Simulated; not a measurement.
Input of the run:

```
crystal:
  lattice:
    - [5.053415033, 0.0, 0.0]
    - [0.0, 6.8867012044, 0.0]
    - [0.0, 0.0, 22.8057233647]
  atoms:
    - { symbol: Hg, position: [0.25, 0.2688311167, 0.3288648152] }
    - { symbol: Hg, position: [0.25, 0.7311688834, 0.3288648152] }
    - { symbol: Hg, position: [0.75, 0.7311688834, 0.4093687359] }
    - { symbol: Hg, position: [0.75, 0.2688311167, 0.4093687359] }
    - { symbol: Hg, position: [0.25, 0.5, 0.449684981] }
    - { symbol: Sr, position: [0.25, 0.0, 0.4564781422] }
    - { symbol: Sr, position: [0.75, 0.5, 0.5435218578] }
    - { symbol: Hg, position: [0.75, 0.0, 0.550315019] }
    - { symbol: Hg, position: [0.25, 0.7688311167, 0.5906312641] }
    - { symbol: Hg, position: [0.25, 0.2311688833, 0.5906312641] }
    - { symbol: Hg, position: [0.75, 0.2311688834, 0.6711351848] }
    - { symbol: Hg, position: [0.75, 0.7688311167, 0.6711351848] }
basis:
  ecutwfc: 420
kpoints:
  mp_grid: { grid: [7, 5, 1] }
hamiltonian:
  xc: pbesol
scf:
  occupations: { method: gaussian, width: 0.1 }
  mixing: { beta: 0.9 }
  max_iter: 81
output:
  forces: true
  stress: true
  eigenvalues: true
efield:
  axis: 3
  dipole_correction: true
  ramp_width: 0.04
```

Run as:
```bash
dft run input.yaml --threads 4 --pin off --max-ram 10240MiB --backend cpu --events-out ev --progress --plain --runs-dir out
```

What does the potential across the slab give for the work function?

The work function is 3.98 eV, the same on both faces. The two vacuum levels agree, so the slab has no net dipole along its normal. The outermost atoms are 7.8 Å apart, which leaves 15.0 Å of vacuum in a cell 22.8 Å high.

Spin-orbit coupling is left out, which matters for Hg.

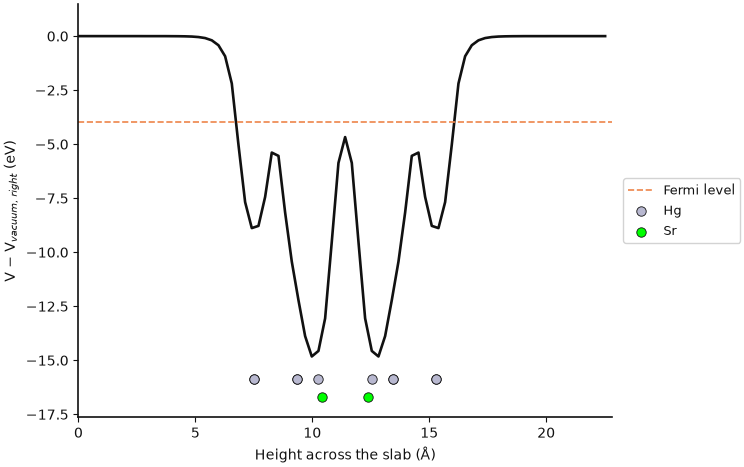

Plane-averaged electrostatic potential energy of an electron across the slab; circles at the bottom mark the heights of the atoms.

Run time: the PBEsol single point behind this (12 atoms in its input) needed 9 s (wall time) on 4 threads of AMD EPYC 9R45 (Zen 5), with a peak memory of 2.5 GiB. The host was shared, and the program was a development build.
